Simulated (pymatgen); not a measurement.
# CaS: X-ray powder diffraction

CaS is cubic, space group Fm3̄m (No. 225). What is shown is a simulation from the crystal structure: Cu Kα radiation (1.5418 Å), from 10° to 80°, kinematic theory, the atoms at rest. Lines under 0.5 % of the strongest are left out.

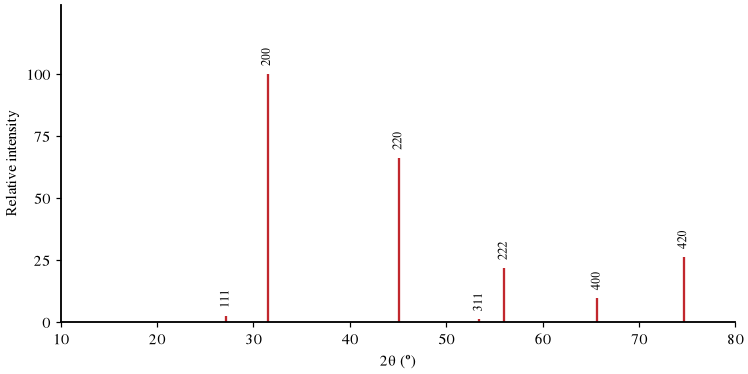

## Questions

1. What d belongs to the highest line, at 2θ = 31.47°?
2. Where would the line at 45.10° stand with Mo Kα radiation (0.71073 Å)?
3. The line at 45.10° is (220). How long is the edge of the cubic cell?

## Answers

1. d = λ / (2 sin θ) = 1.5418 / (2 × sin 15.735°) = 2.843 Å; the planes are (200).
2. The spacing stays at 2.010 Å, so sin θ = 0.71073 / (2 × 2.010) = 0.1768 and 2θ = 20.4°.
3. a = d√8 = 2.010 × 2.828 = 5.68 Å.

Cost of the run (pymatgen, X-ray powder pattern, CaS): 1.8 s of wall time on 1 thread of Arm Neoverse V1, shared host.
